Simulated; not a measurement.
**Run report: C₂H₃Si (charge +1), single-point calculation**

The run: single-point calculation of C₂H₃Si, charge +1. Method and program: RKS PBE0-D4/def2-TZVPP.

The geometry comes from this level: PBE0-D4/def2-TZVP.

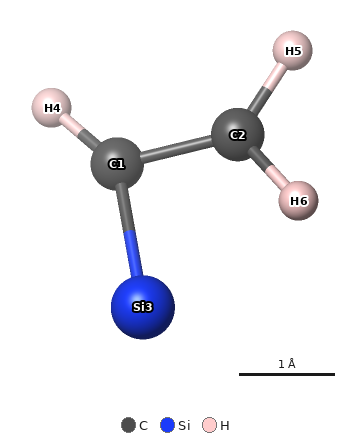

Figure 1. The structure as given in the input (ball-and-stick view, seen at a tilt; atoms are numbered from 1 in the order of the input). Bond lengths as drawn: C–C 1.34 Å, C–H 1.08 to 1.13 Å and C–Si 1.79 Å.

### Results in brief

- outcome: converged
- total energy: −9985.5069 eV
- mean-field energy: −9985.4359 eV
- dispersion energy: −0.0711 eV
- SCF solution under orbital rotations: stable
- HOMO: −14.25 eV
- LUMO: −8.49 eV
- hardware: 2 threads of Intel Xeon @ 2.50GHz, 11 GiB of memory available, shared host
- wall time: 1.8 s (CPU time 3.2 s)
- peak memory: 0.25 GiB

### Input file
```yaml
crystal:
  periodic: [false, false, false]
  atoms:
    - {symbol: C, position_ang: [-0.077638, 0.286000, -0.552381]}
    - {symbol: C, position_ang: [0.645169, -0.817935, -0.316468]}
    - {symbol: Si, position_ang: [-0.579226, 0.184625, 1.164701]}
    - {symbol: H, position_ang: [-0.155131, 0.823522, -1.486351]}
    - {symbol: H, position_ang: [1.283122, -1.382877, -0.995888]}
    - {symbol: H, position_ang: [0.654817, -1.301826, 0.704168]}
basis:
  gaussian: {orbitals: def2-TZVPP}
total_charge: 1
hamiltonian: {xc: pbe0, dispersion: d4}
output: {orbitals: {seedname: orbitals}}
```

Command:
```bash
dft run in.yaml --threads 2 --pin off --events-out ev --progress --plain --max-ram 4352MiB
```

### Output
```
Functional definition: PBE0
  name "PBE0"
  cite "Adamo & Barone, J. Chem. Phys. 110, 6158 (1999) doi:10.1063/1.478522"
  cite "Perdew, Burke & Ernzerhof, Phys. Rev. Lett. 77, 3865 (1996) doi:10.1103/PhysRevLett.77.3865"
  parent pbe
  parameter a = 0.25
  parameter kappa = 0.804
  parameter beta = 0.06672455060314922
  exchange = (1 - a)*pbe_x(kappa = kappa, mu = beta*pi^2/3) + a*exact_x
  correlation = pbe_c(beta = beta)
828 factors; their error is unknown
mean field evaluation 1: about -9971.0532 eV, gradient 7.5e1 eV
mean field evaluation 2: about -9918.1795 eV, gradient 1.4e2 eV
mean field evaluation 4: about -9985.1553 eV, gradient 1.0e1 eV
mean field evaluation 8: about -9985.4196 eV, gradient 1.4e-1 eV
mean field evaluation 16: about -9985.4358 eV, gradient 2.4e-5 eV
mean field -9985.43583644 eV, -366.9579986178 hartree, gradient 2.4e-5 eV, S^2 0.000000; 0 other end points of the search recorded, 0 dependent functions left out
reference -9985.43586186 eV, -366.9579995517 hartree; 14, 14 occupied and 132, 132 virtual orbitals, 828 factors
Total energy: -9985.50693225 eV, -366.9606113405 hartree
```

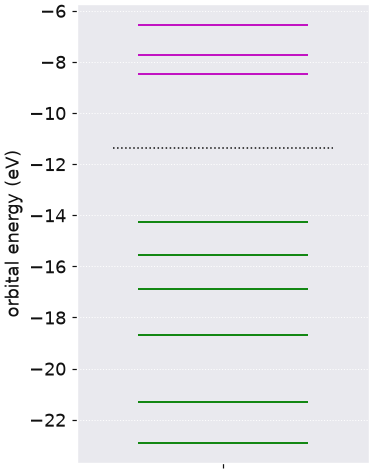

Figure 2. Orbital energies near the frontier; the dotted line parts filled from empty levels, and levels within 0.02 eV of each other stand side by side. Highest filled −14.25 eV, lowest empty −8.49 eV, 5.76 eV apart.
